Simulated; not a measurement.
**SiH₃O (doublet): correlated methods under varied settings at a displaced geometry (v2)**

Aim: run SiH₃O (doublet) at one geometry under a spread of methods and options, and see what each costs and gives.

Method: the settings change from run to run; program: unnamed code, Gaussian basis.

26 further runs of the same task are left out: 1 for a known fault of the program, 8 that didn't finish, 17 set aside as unsound or not needed.

**1. What is computed**

The geometry is a PBE0/def2-TZVP stationary point (not a proven minimum) with its atoms shifted at random (size 0.100 Å).

5 atoms, charge 0, spin multiplicity 2.

Atoms are counted from 1 here; the program's logs count them from 0.

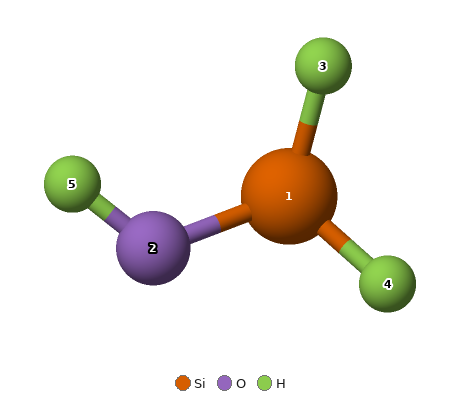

The geometry (silicon orange, oxygen purple, hydrogen green); atoms are numbered from 1 in the order of the file.

**2. FCI/STO-3G**

File in.yaml:

```yaml
crystal:
  periodic: [false, false, false]
  atoms:
    - {symbol: Si, position_ang: [-0.026315, -0.030802, 0.576402]}
    - {symbol: O, position_ang: [-0.016074, 0.109499, -1.049774]}
    - {symbol: H, position_ang: [0.614548, -1.250670, 1.109061]}
    - {symbol: H, position_ang: [0.541140, 1.140740, 1.163791]}
    - {symbol: H, position_ang: [-0.167298, -0.769912, -1.670417]}
basis:
  gaussian: {orbitals: STO-3G}
magnetization: {spin_polarized: false, initial_magnetization: 1}
correlation: {method: fci, electrons: valence}
```

Command:

```sh
$ dft run in.yaml --threads 1 --pin off --events-out ev --progress --plain --max-ram 2393MiB
```

Standard output:

```text
Functional definition: HF
  name "HF"
  cite "Fock, Z. Phys. 61, 126 (1930) doi:10.1007/BF01340294"
  parent pbe
  exchange = exact_x
  correlation = 0
288 factors; integrals over basis functions are off by at most 5.3e-8 eV
mean field evaluation 1: about -9824.9339 eV, gradient 1.8e1 eV
mean field evaluation 2: about -9824.9681 eV, gradient 1.8e1 eV
mean field evaluation 4: about -9826.3854 eV, gradient 1.6e0 eV
mean field evaluation 8: about -9826.4036 eV, gradient 2.1e-2 eV
mean field -9826.40357546 eV, -361.1136708224 hartree, gradient 1.4e-6 eV, S^2 0.750000; 0 other end points of the search recorded, 0 dependent functions left out
mean field evaluation 16: about -9826.3811 eV, gradient 1.2e0 eV
6 core orbitals not correlated: weight in the atoms' cores, before any rotation towards them, 1.000 or more for the frozen orbitals, at most 0.000 for the correlated occupied ones
reference -9826.40357546 eV, -361.1136708224 hartree; 7, 6 occupied and 4, 5 virtual orbitals, 288 factors
state -9829.13344534 eV, -361.2139916904 hartree
Total energy: -9829.13344534 eV, -361.2139916904 hartree
```

It took 1 s on 1 thread of Arm Neoverse V1, shared host.

From the report: 152,460 determinants, symmetry A.

**3. MP2 on ROHF/cc-pVDZ**

Edit in.yaml of step 2 so:

```diff
@@ -9,4 +9,5 @@
 basis:
-  gaussian: {orbitals: STO-3G}
+  gaussian: {orbitals: cc-pVDZ}
 magnetization: {spin_polarized: false, initial_magnetization: 1}
-correlation: {method: fci, electrons: valence}
+correlation: {method: mp2, electrons: outside_noble_gas}
+accuracy: high
```

The command is unchanged.

Standard output:

```text
Functional definition: HF
  name "HF"
  cite "Fock, Z. Phys. 61, 126 (1930) doi:10.1007/BF01340294"
  parent pbe
  exchange = exact_x
  correlation = 0
1020 factors; integrals over basis functions are off by at most 3.4e-9 eV
mean field evaluation 1: about -9943.8678 eV, gradient 3.0e1 eV
mean field evaluation 2: about -9943.8993 eV, gradient 3.0e1 eV
mean field evaluation 4: about -9945.9817 eV, gradient 2.5e0 eV
mean field evaluation 8: about -9946.0229 eV, gradient 1.2e-1 eV
mean field evaluation 16: about -9946.0230 eV, gradient 1.9e-8 eV
mean field -9946.02302164 eV, -365.5096043888 hartree, gradient 1.9e-8 eV, S^2 0.750000; 0 other end points of the search recorded, 0 dependent functions left out
6 core orbitals not correlated: weight in the atoms' cores, before any rotation towards them, 1.000 or more for the frozen orbitals, at most 0.000 for the correlated occupied ones
reference -9946.02302164 eV, -365.5096043888 hartree; 7, 6 occupied and 34, 35 virtual orbitals, 1020 factors
second order -7.61662744 eV of doubles, -0.02369496 eV of singles
Total energy: -9953.66334404 eV, -365.7903810583 hartree
```

Wall time 0.96 s (1 thread of Arm Neoverse V1, shared host).

**4. MRCISD+Q(relaxed)(3,4)/STO-3G**

Edit in.yaml of step 3 so:

```diff
@@ -9,5 +9,4 @@
 basis:
-  gaussian: {orbitals: cc-pVDZ}
+  gaussian: {orbitals: STO-3G}
 magnetization: {spin_polarized: false, initial_magnetization: 1}
-correlation: {method: mp2, electrons: outside_noble_gas}
-accuracy: high
+correlation: {method: fic_mrcisd_q_relaxed, electrons: outside_noble_gas, active_space: {window: {electrons: 3, orbitals: 4}}}
```

Same command.

Standard output:

```text
Functional definition: HF
  name "HF"
  cite "Fock, Z. Phys. 61, 126 (1930) doi:10.1007/BF01340294"
  parent pbe
  exchange = exact_x
  correlation = 0
203 factors; integrals over basis functions are off by at most 4.1e-5 eV
mean field evaluation 1: about -9824.9316 eV, gradient 1.8e1 eV
mean field evaluation 2: about -9824.9680 eV, gradient 1.8e1 eV
mean field evaluation 4: about -9826.3852 eV, gradient 1.6e0 eV
mean field evaluation 8: about -9826.4034 eV, gradient 2.1e-2 eV
mean field -9826.40344093 eV, -361.1136658787 hartree, gradient 1.4e-6 eV, S^2 0.750000; 0 other end points of the search recorded, 0 dependent functions left out
reference -9826.40344093 eV, -361.1136658787 hartree; 13, 12 occupied and 4, 5 virtual orbitals, 203 factors
state -9827.16732453 eV, -361.1417380834 hartree
contracted CI cycle   1: correlation -0.00000000 eV, -0.0000000000 hartree, residual 8.99e0 eV
contracted CI cycle   2: correlation -1.68852915 eV, -0.0620523017 hartree, residual 2.51e0 eV
contracted CI cycle   3: correlation -1.83948087 eV, -0.0675996752 hartree, residual 7.78e-1 eV
contracted CI cycle   4: correlation -1.85573887 eV, -0.0681971457 hartree, residual 3.32e-1 eV
contracted CI cycle   5: correlation -1.85940300 eV, -0.0683317999 hartree, residual 1.46e-1 eV
contracted CI cycle   6: correlation -1.86003954 eV, -0.0683551923 hartree, residual 6.21e-2 eV
contracted CI cycle   7: correlation -1.86013632 eV, -0.0683587491 hartree, residual 2.32e-2 eV
contracted CI cycle   8: correlation -1.86014894 eV, -0.0683592126 hartree, residual 8.53e-3 eV
contracted CI cycle   9: correlation -1.86015068 eV, -0.0683592767 hartree, residual 3.26e-3 eV
contracted CI cycle  10: correlation -1.86015094 eV, -0.0683592862 hartree, residual 1.18e-3 eV
state -9827.16732453 eV, -361.1417380834 hartree; corrected -9829.12451734 eV, -361.2136635925 hartree
state -9826.86497647 eV, -361.1306269969 hartree
contracted CI cycle   1: correlation 0.00000000 eV, 0.0000000000 hartree, residual 1.00e1 eV
contracted CI cycle   2: correlation -2.00196476 eV, -0.0735708481 hartree, residual 2.20e0 eV
contracted CI cycle   3: correlation -2.13224919 eV, -0.0783587123 hartree, residual 7.47e-1 eV
contracted CI cycle   4: correlation -2.14743891 eV, -0.0789169242 hartree, residual 2.54e-1 eV
contracted CI cycle   5: correlation -2.14940976 eV, -0.0789893519 hartree, residual 9.59e-2 eV
contracted CI cycle   6: correlation -2.14972052 eV, -0.0790007720 hartree, residual 3.17e-2 eV
contracted CI cycle   7: correlation -2.14975092 eV, -0.0790018891 hartree, residual 1.19e-2 eV
contracted CI cycle   8: correlation -2.14975553 eV, -0.0790020587 hartree, residual 4.08e-3 eV
contracted CI cycle   9: correlation -2.14975604 eV, -0.0790020773 hartree, residual 1.51e-3 eV
state -9826.86497647 eV, -361.1306269969 hartree; corrected -9829.13585024 eV, -361.2140800689 hartree
state -9826.86497647 eV, -361.1306269969 hartree; corrected -9829.13585024 eV, -361.2140800689 hartree
the orbitals are reached from a further start. From the first start the search ends at -9827.16731008 eV, -361.1417375523 hartree
WARN: the results are in doubt because another end's mean lies 0.302 eV lower, and its corrected mean 0.011 eV higher
Total energy: -9829.13585024 eV, -361.2140800689 hartree
In doubt: another end's mean lies 0.302 eV lower, and its corrected mean 0.011 eV higher
```

Wall time 0.6 s (1 thread of Arm Neoverse V1, shared host).

From the report: 24 determinants; active occupations 1.97, 1.00, 0.02, 0.00. The program marks this result as in doubt; its last lines say why.

**5. CCSD(T) on UHF/cc-pVDZ**

Edit in.yaml of step 4 so:

```diff
@@ -9,4 +9,5 @@
 basis:
-  gaussian: {orbitals: STO-3G}
-magnetization: {spin_polarized: false, initial_magnetization: 1}
-correlation: {method: fic_mrcisd_q_relaxed, electrons: outside_noble_gas, active_space: {window: {electrons: 3, orbitals: 4}}}
+  gaussian: {orbitals: cc-pVDZ}
+magnetization: {spin_polarized: true, initial_magnetization: 1}
+correlation: {method: ccsd_t, electrons: outside_noble_gas}
+accuracy: high
```

The command is unchanged.

Standard output:

```text
Functional definition: HF
  name "HF"
  cite "Fock, Z. Phys. 61, 126 (1930) doi:10.1007/BF01340294"
  parent pbe
  exchange = exact_x
  correlation = 0
1020 factors; integrals over basis functions are off by at most 3.4e-9 eV
mean field evaluation 1: about -9943.8950 eV, gradient 2.1e1 eV
mean field evaluation 2: about -9943.9272 eV, gradient 2.1e1 eV
mean field evaluation 4: about -9946.0028 eV, gradient 2.0e0 eV
mean field evaluation 8: about -9946.0586 eV, gradient 2.4e-1 eV
mean field evaluation 16: about -9946.0602 eV, gradient 2.1e-8 eV
mean field evaluation 32: about -9941.2064 eV, gradient 4.2e0 eV
mean field -9946.06017049 eV, -365.5109695839 hartree, gradient 2.7e-8 eV, S^2 0.753621; 0 other end points of the search recorded, 0 dependent functions left out
6 core orbitals not correlated: weight in the atoms' cores, before any rotation towards them, 1.000 or more for the frozen orbitals, at most 0.000 for the correlated occupied ones
reference -9946.06017049 eV, -365.5109695839 hartree; 7, 6 occupied and 34, 35 virtual orbitals, 1020 factors
second order -7.60836558 eV of doubles, -0.00000000 eV of singles
cycle   1  -7.92913720 eV  change   -3.2e-1 eV  update   7.3e-2
cycle   2  -8.17935322 eV  change   -2.5e-1 eV  update   2.3e-2
cycle   3  -8.24743515 eV  change   -6.8e-2 eV  update   1.3e-2
cycle   4  -8.24493580 eV  change    2.5e-3 eV  update   4.5e-3
cycle   5  -8.24482433 eV  change    1.1e-4 eV  update   2.1e-3
cycle   6  -8.24498965 eV  change   -1.7e-4 eV  update   7.2e-4
cycle   7  -8.24489057 eV  change    9.9e-5 eV  update   2.3e-4
cycle   8  -8.24495037 eV  change   -6.0e-5 eV  update   8.0e-5
cycle   9  -8.24496209 eV  change   -1.2e-5 eV  update   2.6e-5
cycle  10  -8.24495389 eV  change    8.2e-6 eV  update   1.0e-5
cycle  11  -8.24495973 eV  change   -5.8e-6 eV  update   4.2e-6
cycle  12  -8.24495893 eV  change    8.0e-7 eV  update   1.7e-6
cycle  13  -8.24495966 eV  change   -7.2e-7 eV  update   7.2e-7
cycle  14  -8.24495948 eV  change    1.8e-7 eV  update   3.4e-7
cycle  15  -8.24495930 eV  change    1.8e-7 eV  update   1.4e-7
cycle  16  -8.24495930 eV  change   -4.9e-9 eV  update   6.4e-8
cycle  17  -8.24495932 eV  change   -1.5e-8 eV  update   3.7e-8
cycle  18  -8.24495933 eV  change   -1.2e-8 eV  update   2.2e-8
cycle  19  -8.24495915 eV  change    1.8e-7 eV  update   6.6e-8
cycle  20  -8.24495916 eV  change   -1.3e-8 eV  update   1.9e-8
cycle  21  -8.24495915 eV  change    6.7e-9 eV  update   6.0e-9
cycle  22  -8.24495915 eV  change   2.0e-10 eV  update   2.7e-9
cycle  23  -8.24495915 eV  change  -2.5e-10 eV  update   1.2e-9
perturbative correction -0.17584345 eV, -0.0064621275 hartree
Total energy: -9954.48097309 eV, -365.8204283715 hartree
```

Run time: 4.4 s. Hardware: 1 thread of Arm Neoverse V1, shared host.

From the report: ⟨S²⟩ of the determinant 0.754 (pure doublet: 0.75); correlation -8.4208 eV; T1 0.015; largest double amplitude 0.03.

**6. CCSDT(Q)/6-31G**

Edit in.yaml of step 5 so:

```diff
@@ -9,5 +9,6 @@
 basis:
-  gaussian: {orbitals: cc-pVDZ}
-magnetization: {spin_polarized: true, initial_magnetization: 1}
-correlation: {method: ccsd_t, electrons: outside_noble_gas}
-accuracy: high
+  gaussian: {orbitals: 6-31G}
+magnetization: {spin_polarized: false, initial_magnetization: 1}
+hamiltonian: {xc: {name: PBE}}
+correlation: {method: ccsdt_q, electrons: outside_noble_gas}
+output: {forces: true}
```

Launched as before.

Standard output:

```text
Functional definition: PBE
  name "PBE"
  cite "Perdew, Burke & Ernzerhof, Phys. Rev. Lett. 77, 3865 (1996) doi:10.1103/PhysRevLett.77.3865"
  parent pbe
  parameter kappa = 0.804
  parameter beta = 0.06672455060314922
  exchange = pbe_x(kappa = kappa, mu = beta*pi^2/3)
  correlation = pbe_c(beta = beta)
579 factors; integrals over basis functions are off by at most 7.0e-8 eV
mean field evaluation 1: about -9958.6341 eV, gradient 5.2e1 eV
mean field evaluation 2: about -9958.6208 eV, gradient 5.2e1 eV
mean field evaluation 4: about -9962.9082 eV, gradient 1.5e1 eV
mean field evaluation 8: about -9963.6834 eV, gradient 6.6e-1 eV
mean field evaluation 16: about -9963.6849 eV, gradient 2.5e-5 eV
mean field -9963.68486942 eV, -366.1586653229 hartree, gradient 7.4e-6 eV, S^2 0.750000; 0 other end points of the search recorded, 0 dependent functions left out
mean field evaluation 32: about -9943.2857 eV, gradient 4.5e-1 eV
6 core orbitals not correlated: weight in the atoms' cores, before any rotation towards them, 1.000 or more for the frozen orbitals, at most 0.000 for the correlated occupied ones
reference -9942.69224672 eV, -365.3872006682 hartree; 7, 6 occupied and 15, 16 virtual orbitals, 579 factors
second order -5.13639860 eV of doubles, -0.39885857 eV of singles
cycle   1  -5.31551627 eV  change    2.0e-1 eV  update   8.8e-2
cycle   2  -5.58744368 eV  change   -2.7e-1 eV  update   5.3e-2
cycle   3  -5.74028390 eV  change   -1.5e-1 eV  update   1.4e-2
cycle   4  -5.74739280 eV  change   -7.1e-3 eV  update   4.9e-3
cycle   5  -5.74705973 eV  change    3.3e-4 eV  update   2.1e-3
cycle   6  -5.74740138 eV  change   -3.4e-4 eV  update   8.8e-4
cycle   7  -5.74748889 eV  change   -8.8e-5 eV  update   4.2e-4
cycle   8  -5.74747907 eV  change    9.8e-6 eV  update   1.9e-4
cycle   9  -5.74747127 eV  change    7.8e-6 eV  update   7.9e-5
cycle  10  -5.74748500 eV  change   -1.4e-5 eV  update   3.4e-5
cycle  11  -5.74747268 eV  change    1.2e-5 eV  update   1.9e-5
cycle  12  -5.74746828 eV  change    4.4e-6 eV  update   1.0e-5
cycle  13  -5.74747341 eV  change   -5.1e-6 eV  update   4.4e-6
cycle  14  -5.74747398 eV  change   -5.6e-7 eV  update   2.0e-6
cycle  15  -5.74747532 eV  change   -1.3e-6 eV  update   8.5e-7
cycle  16  -5.74747575 eV  change   -4.2e-7 eV  update   4.0e-7
perturbative correction -0.02138264 eV, -0.0007857975 hartree
the calculation of the forces begins
Total energy: -9948.46110511 eV, -365.5992023037 hartree
Atom 0 at    -0.026315    -0.030802     0.576402 Å, force    -1.460962    -0.925832     3.452879 eV/Å
Atom 1 at    -0.016074     0.109499    -1.049774 Å, force    -0.294090    -2.971713    -6.160136 eV/Å
Atom 2 at     0.614548    -1.250670     1.109061 Å, force     0.514121    -0.723608     0.208114 eV/Å
Atom 3 at     0.541140     1.140740     1.163791 Å, force     0.757775     1.422721     0.555711 eV/Å
Atom 4 at    -0.167298    -0.769912    -1.670417 Å, force     0.483157     3.198433     1.943432 eV/Å
Dipole moment:    -0.018949    -0.373076     0.015203 e Å
```

Run time: 51 s. Hardware: 1 thread of Arm Neoverse V1, shared host; peak memory 0.57 GiB.

From the report: correlation -5.7689 eV; T1 0.023; largest double amplitude 0.03. The orbitals are Kohn-Sham ones, so correlation energy and T1 don't compare with those on Hartree-Fock orbitals.

**7. The runs in one table**

Where basis and cores are those of an earlier UCCSDT(Q)/cc-pVDZ run (-9954.5194 eV), and the state is the same kind, the miss against it is given. † marks a result that the program doubts.

| level | correlated | functions | energy (eV) | from UCCSDT(Q) (meV) | time |
| --- | --- | --- | --- | --- | --- |
| FCI/STO-3G | valence | 17 | -9829.1334 |  | 1 s |
| MP2 on ROHF/cc-pVDZ | outside noble gas | 47 | -9953.6633 | 856.1 | 0.96 s |
| MRCISD+Q(relaxed)(3,4)/STO-3G † | outside noble gas | 17 | -9829.1359 |  | 0.6 s |
| CCSD(T) on UHF/cc-pVDZ | outside noble gas | 47 | -9954.4810 | 38.4 | 4.4 s |
| CCSDT(Q)/6-31G (on PBE orbitals) | outside noble gas | 28 | -9948.4611 |  | 51 s |

**8. What came out**

| quantity | value |
| --- | --- |
| runs | 5 |
| quickest | MRCISD+Q(relaxed)(3,4)/STO-3G †, 0.6 s |
| slowest | CCSDT(Q)/6-31G (on PBE orbitals), 51 s |

What this shows: Total energies in different bases, with other cores or another treatment of relativity can't be set against each other. CCSDT(Q)/6-31G (on PBE orbitals) took 84 times as long as MRCISD+Q(relaxed)(3,4)/STO-3G †; the jobs differ in more than the method. Among the correlated runs with a miss given, it spans +38 to +856 meV.
